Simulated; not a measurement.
# Ca3GeO (Pm-3m): Grüneisen parameters, part 2 of 2

Aim: how the phonons of Ca3GeO (Pm-3m) shift with volume, and the thermal expansion that follows.

DFT PBEsol, scalar-relativistic, plane waves, PAW; PAW set soft_1.

So far, highest frequency on the path or at a solved wavevector (cm⁻¹): step 2 (phonons on a q mesh) 423.

## (4) Phonons at the other volume, volume ratio 0.97

The phonons are repeated at this volume on the same k and q meshes.

The input, input.yaml:

```yaml
crystal:
  lattice:
    - [4.622482823, 0.0, 0.0]
    - [0.0, 4.622482823, 0.0]
    - [0.0, 0.0, 4.622482823]
  atoms:
    - { symbol: Ca, position: [0.5, 0.5, 0.0] }
    - { symbol: Ca, position: [0.0, 0.5, 0.5] }
    - { symbol: Ca, position: [0.5, 0.0, 0.5] }
    - { symbol: Ge, position: [0.0, 0.0, 0.0] }
    - { symbol: O, position: [0.5, 0.5, 0.5] }
kpoints:
  mp_grid: { grid: [8, 8, 8] }
hamiltonian:
  xc: pbesol
  pseudopotentials: { kind: paw, paw: { folder: soft_1 }, xc_functional: pbe }
scf:
  occupations: { method: methfessel_paxton, width: 0.2 }
output:
  eigenvalues: true
phonons:
  method: dfpt
  qmesh: [4, 4, 4]
  temperatures: { t_max: 1000, t_step: 50 }
  qpath:
    path:
      - [[0.0, 0.0, 0.0], [0.0, 0.5, 0.0], [0.5, 0.5, 0.0], [0.0, 0.0, 0.0], [0.5, 0.5, 0.5], [0.0, 0.5, 0.0]]
      - [[0.5, 0.5, 0.5], [0.5, 0.5, 0.0]]
    npoints: 10
```

On the command line:

```
$ dft run input.yaml --threads 4 --pin off --max-ram 10240MiB --backend cpu --events-out ev --progress --plain --runs-dir out
```

Numbers of over 12 decimals in the logs are rounded to 6 here.

The program printed:

```text
[...]
Crystal: 5 atoms, lattice volume = 98.770 Å³
Basis set: ecut = 420 eV, 1935 PW (Γ), exchange–correlation on 64×64×64 points (8 copies of the dense FFT grid, shifted against one another)
Bands: 30, of which v1, the nominal top of the filled ones, is band 25 counted from 1 (24 counted from 0)
Symmetry: 48 space group operations
k-points: 35 of 512
[...]
SCF iter   1: F=—  HF=-10203.515340 eV  |F-HF|=—  |Δ(HF+E_count)|=         —  Δρ=1.08e-1  dr2=1.20e1  ethr=3.10e-3  ⟨swp⟩=8.3  Hψ=11164  notcnv=0
[...]
SCF iter  10: F=-10201.140241 eV  HF=-10201.140241 eV  |F-HF|=0.00e0  |Δ(HF+E_count)|=  3.46e-11  S|Δr|=    0.00e0  Δρ=1.17e-7  dr2=9.69e-12  ethr=1.00e-12  ⟨swp⟩=10.5  Hψ=7737  notcnv=0
SCF 1 converged in 10 iterations: F = -10201.140241 eV  dr2 = 9.69e-12
[...]
SCF iter   4: F=-10201.140241 eV  HF=-10201.140241 eV  |F-HF|=0.00e0  |Δ(HF+E_count)|=    0.00e0  S|Δr|=    0.00e0  Δρ=8.04e-8  dr2=3.99e-12  ethr=1.00e-12  ⟨swp⟩=2.2  Hψ=2070  notcnv=0
SCF 2 converged in 4 iterations: F = -10201.140241 eV  dr2 = 3.99e-12
phonons: the bands overlap, so this run is a metal and interpolates without the dipole-dipole term. If the crystal is really an insulator or semiconductor, its LO-TO splitting is missing
NSCF: frozen V_eff on 35 k-points
[...]
SCF converged after 10 iterations
[...]
Free energy (F): -10201.140241 eV
[...]
Internal energy: -10201.140761 eV  (E = F + TS)
E sigma→0 (E₀):  -10201.140371 eV
Entropy (-TS):   0.000520 eV (0.104 meV/atom)
Fermi energy:    9.705512 eV
[...]
--- Band table (eV; the first three rows and the last of 35) ---
  k-point 0: bands = [... 21 lower, 5.3875, 9.6603, 9.6603, 9.8114, 9.8114, 9.8114, 10.3379, 10.3379, ... 6 higher]
  k-point 1: bands = [... 21 lower, 5.3646, 8.6660, 9.4787, 9.4787, 9.7904, 10.3669, 10.3956, 10.7975, ... 6 higher]
  k-point 2: bands = [... 21 lower, 5.3106, 7.5882, 9.1053, 9.1053, 10.1513, 10.5536, 10.8746, 11.5425, ... 6 higher]
  k-point 34: bands = [... 21 lower, 3.8608, 8.2296, 8.2296, 8.2296, 10.8759, 10.8759, 10.8759, 12.5388, ... 6 higher]
[...]
ASR residual: 1.675e-4 → 0.000e0 eV/Å²; symmetrization residual: 4.777e-6 eV/Å²
  ASR residual per site (eV/Å²): 1.67e-4 1.67e-4 1.67e-4 4.67e-5 5.12e-5
[...]
--- Phonons (arbitrary-q DFPT): 10 irreducible q on the 4×4×4 mesh ---
[...]
interpolated dispersion: 62 rows × 15 modes
[...]
```

It took 12 min on 4 threads of Intel Xeon Platinum 8488C (Sapphire Rapids), shared host; peak memory 3.8 GiB.

Numbers from this step:

| Quantity | Value |
| --- | --- |
| sum-rule residual before enforcement | 1.67e-4 eV/Å² |
| lowest frequency on the path | -38.86 cm⁻¹ |
| highest frequency on the path or at a solved wavevector | 438.5 cm⁻¹ |
| highest optical mode at the zone centre (no LO-TO term) | 367.8 cm⁻¹ |
| lowest optical zone-centre mode | 118.1 cm⁻¹ |
| lowest mode on the q mesh (acoustic modes at Γ apart) | -38.86 cm⁻¹ |

Frequencies (cm⁻¹) solved at each irreducible wavevector; negative means imaginary. Frequencies by wavevector, by row:

| q in reciprocal lattice units | star | mode 1 | mode 2 | mode 3 | mode 4 | mode 13 | mode 14 | mode 15 |
| --- | --- | --- | --- | --- | --- | --- | --- | --- |
| 0 0 0 | 1 | 0 | 0 | 0 | 118.1 | 367.8 | 367.8 | 367.8 |
| 0 0 0.25 | 6 | 65.4 | 65.4 | 101.7 | 120.3 | 369.6 | 369.6 | 421.5 |
| 0 0 -0.5 | 3 | 103.3 | 103.3 | 104.3 | 104.3 | 371.3 | 371.3 | 438.2 |
| 0 0.25 0.25 | 12 | 78.9 | 87.6 | 115 | 117.7 | 370.3 | 381.3 | 414.1 |
| 0 0.25 -0.5 | 12 | 77.9 | 106.6 | 119.2 | 124.3 | 370.8 | 389.8 | 415.5 |
| 0 -0.5 -0.5 | 3 | -23.7 | 109 | 123.8 | 123.8 | 370.4 | 399.7 | 399.7 |
| 0.25 0.25 0.25 | 8 | 81.3 | 81.3 | 94.9 | 121.1 | 383.5 | 383.5 | 413.2 |
| 0.25 0.25 -0.5 | 12 | 70.1 | 83.9 | 89.8 | 117.2 | 385.9 | 402.7 | 408.2 |
| 0.25 -0.5 -0.5 | 6 | -31.5 | 75.3 | 75.3 | 117.5 | 402.9 | 402.9 | 404.8 |
| -0.5 -0.5 -0.5 | 1 | -38.9 | -38.9 | -38.9 | 122.6 | 406.8 | 406.8 | 406.8 |

The highest optical mode at the zone centre (no LO-TO term) is 367.8 cm⁻¹, +25.3 cm⁻¹ against the base run.

## (5) Relaxing at another volume, volume ratio 1.03

The volume is scaled by 1.03 and held; symmetry leaves nothing to relax, so this is a single point. The modes can then be followed against volume.

input.yaml, the sections that differ from step 4:

```yaml
crystal:
  lattice:
    - [4.7158914809, 0.0, 0.0]
    - [0.0, 4.7158914809, 0.0]
    - [0.0, 0.0, 4.7158914809]
  atoms:
    - { symbol: Ca, position: [0.5, 0.5, 0.0] }
    - { symbol: Ca, position: [0.0, 0.5, 0.5] }
    - { symbol: Ca, position: [0.5, 0.0, 0.5] }
    - { symbol: Ge, position: [0.0, 0.0, 0.0] }
    - { symbol: O, position: [0.5, 0.5, 0.5] }
output:
  forces: true
  stress: true
  eigenvalues: true
# kpoints, hamiltonian, scf: as in step 4
# phonons: removed
```

The program printed:

```text
[...]
Crystal: 5 atoms, lattice volume = 104.880 Å³
Basis set: ecut = 420 eV, 2103 PW (Γ), exchange–correlation on 64×64×64 points (8 copies of the dense FFT grid, shifted against one another)
Bands: 30, of which v1, the nominal top of the filled ones, is band 25 counted from 1 (24 counted from 0)
Symmetry: 48 space group operations
[...]
k-points: 35 of 512
[...]
k-point 0: bands = [... 21 lower, 4.7762, 9.0462, 9.0462, 9.1038, 9.1038, 9.1038, 9.7321, 9.7321, ... 1 higher]
  k-point 1: bands = [... 21 lower, 4.7567, 8.0144, 8.8197, 8.8197, 9.1687, 9.6385, 9.7869, 10.1364, ... 1 higher]
  k-point 2: bands = [... 21 lower, 4.7103, 6.9694, 8.4744, 8.4744, 9.5091, 9.9367, 10.0931, 10.8326, ... 1 higher]
  k-point 34: bands = [... 21 lower, 3.4169, 7.5680, 7.5680, 7.5680, 10.1450, 10.1450, 10.1450, 11.7910, ... 1 higher]
[key lines of the parts left out:]
SCF converged after 10 iterations
Free energy (F): -10201.142169 eV
Fermi energy:    9.060210 eV
P = ⅓ Tr σ = -1.7541 GPa (-17.541 kbar)
```

The job ended after 1.6 s (4 threads; peak memory 0.46 GiB; 5.5 s of CPU time).

Numbers from this step:

```
pressure        : -1.754 GPa
volume per atom : 20.98 Å³
```

The run ends at a pressure of -1.75 GPa.

## (6) Phonons at the other volume, volume ratio 1.03

The phonons are repeated at this volume on the same k and q meshes.

input.yaml: that of step 5 with these lines changed.

```diff
@@ -19,4 +19,11 @@
 output:
-  forces: true
-  stress: true
   eigenvalues: true
+phonons:
+  method: dfpt
+  qmesh: [4, 4, 4]
+  temperatures: { t_max: 1000, t_step: 50 }
+  qpath:
+    path:
+      - [[0.0, 0.0, 0.0], [0.0, 0.5, 0.0], [0.5, 0.5, 0.0], [0.0, 0.0, 0.0], [0.5, 0.5, 0.5], [0.0, 0.5, 0.0]]
+      - [[0.5, 0.5, 0.5], [0.5, 0.5, 0.0]]
+    npoints: 10
```

The program printed:

```text
[...]
Crystal: 5 atoms, lattice volume = 104.880 Å³
Basis set: ecut = 420 eV, 2103 PW (Γ), exchange–correlation on 64×64×64 points (8 copies of the dense FFT grid, shifted against one another)
Bands: 30, of which v1, the nominal top of the filled ones, is band 25 counted from 1 (24 counted from 0)
Symmetry: 48 space group operations
k-points: 35 of 512
[...]
k-point 34: bands = [... 21 lower, 3.4171, 7.5680, 7.5680, 7.5680, 10.1450, 10.1450, 10.1450, 11.7910, ... 6 higher]
[...]
ASR residual: 4.060e-4 → 0.000e0 eV/Å²; symmetrization residual: 1.355e-6 eV/Å²
  ASR residual per site (eV/Å²): 4.06e-4 4.06e-4 4.06e-4 9.56e-6 3.69e-4
[...]
--- Phonons (arbitrary-q DFPT): 10 irreducible q on the 4×4×4 mesh ---
[...]
interpolated dispersion: 62 rows × 15 modes
[...]
[key lines of the parts left out:]
SCF converged after 11 iterations
Free energy (F): -10201.142169 eV
Fermi energy:    9.060200 eV
```

Run time: 13 min. Hardware: 4 threads; peak memory 4 GiB; 51 min of CPU time.

This step gave:

```
sum-rule residual before enforcement                    : 4.06e-4 eV/Å²
lowest frequency on the path                            : -41.60 cm⁻¹
highest frequency on the path or at a solved wavevector : 408.3 cm⁻¹
highest optical mode at the zone centre (no LO-TO term) : 318.8 cm⁻¹
lowest optical zone-centre mode                         : 100.3 cm⁻¹
lowest mode on the q mesh (acoustic modes at Γ apart)   : -41.6 cm⁻¹
```

Frequencies (cm⁻¹) solved at each irreducible wavevector; negative means imaginary. Frequencies by wavevector, by row:

| q in reciprocal lattice units | star | mode 1 | mode 2 | mode 3 | mode 4 | mode 13 | mode 14 | mode 15 |
| --- | --- | --- | --- | --- | --- | --- | --- | --- |
| 0 0 0 | 1 | 0 | 0 | 0 | 100.3 | 318.8 | 318.8 | 318.8 |
| 0 0 0.25 | 6 | 61.9 | 61.9 | 92.3 | 105 | 320.8 | 320.8 | 387.5 |
| 0 0 -0.5 | 3 | 93.8 | 93.8 | 95 | 95 | 322.6 | 322.6 | 408.1 |
| 0 0.25 0.25 | 12 | 71.3 | 82.1 | 106.1 | 106.3 | 321 | 340.1 | 374.6 |
| 0 0.25 -0.5 | 12 | 71.3 | 94.9 | 106.7 | 114.9 | 321.1 | 346 | 381.1 |
| 0 -0.5 -0.5 | 3 | -33.6 | 96 | 112 | 112 | 323.4 | 361.9 | 361.9 |
| 0.25 0.25 0.25 | 8 | 72.2 | 72.2 | 90.3 | 107.9 | 342.2 | 342.2 | 368.9 |
| 0.25 0.25 -0.5 | 12 | 64.8 | 75.5 | 80.7 | 105.2 | 344.7 | 358.3 | 371.9 |
| 0.25 -0.5 -0.5 | 6 | -37.4 | 68.5 | 68.5 | 104.8 | 364.5 | 365.1 | 365.1 |
| -0.5 -0.5 -0.5 | 1 | -41.6 | -41.6 | -41.6 | 110.3 | 369.2 | 369.2 | 369.2 |

The highest optical mode at the zone centre (no LO-TO term) is 318.8 cm⁻¹, -23.7 cm⁻¹ against the base run.

## (7) Grüneisen parameters

The Grüneisen parameter of a mode is minus the logarithmic change of its frequency with volume, −d ln ω / d ln V; weighted by heat capacity it gives the expansion.

Numbers from this step:

* bulk modulus: 63.5 GPa

The phonon branches at the labelled points (cm⁻¹):

| point | branch 1 | branch 2 | branch 3 | branch 4 | branch 12 | branch 13 | branch 14 | branch 15 |
| --- | --- | --- | --- | --- | --- | --- | --- | --- |
| Γ | 0 | 0 | 0 | 109 | 262 | 342 | 342 | 342 |
| X | 99 | 99 | 99 | 99 | 276 | 346 | 346 | 423 |
| M | -29 | 102 | 118 | 118 | 336 | 345 | 380 | 380 |
| Γ | 0 | 0 | 0 | 109 | 262 | 342 | 342 | 342 |
| R | -40 | -40 | -40 | 116 | 370 | 388 | 388 | 388 |
| X | 99 | 99 | 99 | 99 | 276 | 346 | 346 | 423 |
| jump to R | -40 | -40 | -40 | 116 | 370 | 388 | 388 | 388 |
| M | -29 | 102 | 118 | 118 | 336 | 345 | 380 | 380 |

The same for volume x 0.97:

| point | branch 1 | branch 2 | branch 3 | branch 4 | branch 12 | branch 13 | branch 14 | branch 15 |
| --- | --- | --- | --- | --- | --- | --- | --- | --- |
| Γ | 0 | 0 | 0 | 118 | 266 | 368 | 368 | 368 |
| X | 103 | 103 | 104 | 104 | 290 | 371 | 371 | 438 |
| M | -24 | 109 | 124 | 124 | 350 | 370 | 400 | 400 |
| Γ | 0 | 0 | 0 | 118 | 266 | 368 | 368 | 368 |
| R | -39 | -39 | -39 | 123 | 384 | 407 | 407 | 407 |
| X | 103 | 103 | 104 | 104 | 290 | 371 | 371 | 438 |
| R | -39 | -39 | -39 | 123 | 384 | 407 | 407 | 407 |
| M | -24 | 109 | 124 | 124 | 350 | 370 | 400 | 400 |

The same for volume x 1.03:

| point | branch 1 | branch 2 | branch 3 | branch 4 | branch 12 | branch 13 | branch 14 | branch 15 |
| --- | --- | --- | --- | --- | --- | --- | --- | --- |
| Γ | 0 | 0 | 0 | 100 | 258 | 319 | 319 | 319 |
| X | 94 | 94 | 95 | 95 | 262 | 323 | 323 | 408 |
| M | -34 | 96 | 112 | 112 | 320 | 323 | 362 | 362 |
| Γ | 0 | 0 | 0 | 100 | 258 | 319 | 319 | 319 |
| R | -42 | -42 | -42 | 110 | 356 | 369 | 369 | 369 |
| X | 94 | 94 | 95 | 95 | 262 | 323 | 323 | 408 |
| R | -42 | -42 | -42 | 110 | 356 | 369 | 369 | 369 |
| M | -34 | 96 | 112 | 112 | 320 | 323 | 362 | 362 |

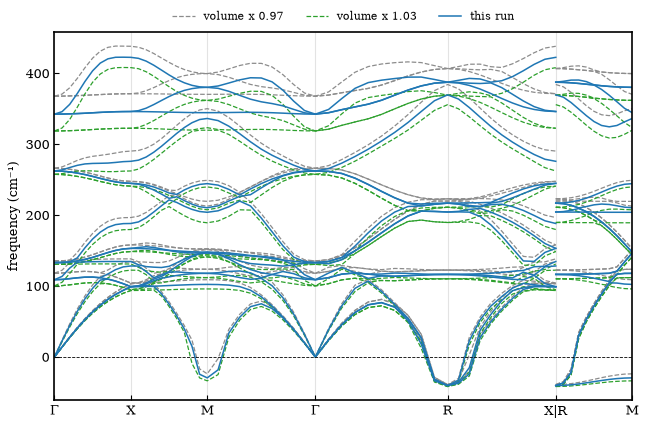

Phonon branches along the path; dashed: volume x 0.97 and volume x 1.03.

## (8) Summary of results

- bulk modulus: 63.5 GPa

What this shows: No expansion is given, because modes are imaginary at one volume or more. The highest optical mode at Γ goes from 368 to 319 cm⁻¹ as the cell grows, a Grüneisen parameter of 2.38. Branches are matched by rank, so values near crossings are rough. With no gap, or one that is small against the smearing, the frequencies hang on the k mesh and the smearing, most of all near Kohn anomalies. The PAW files were made for PBE and serve the other functionals too.

[Logs are printed without paths, hosts, clocks, repeated set-up lines and the standing remarks that a program may print on its own settings, such as how far it seeks lower states.]

[Hosts, paths, dates, database ids (printed as entryN), source tags and the programs' standing remarks are cut or masked in the printed files.]
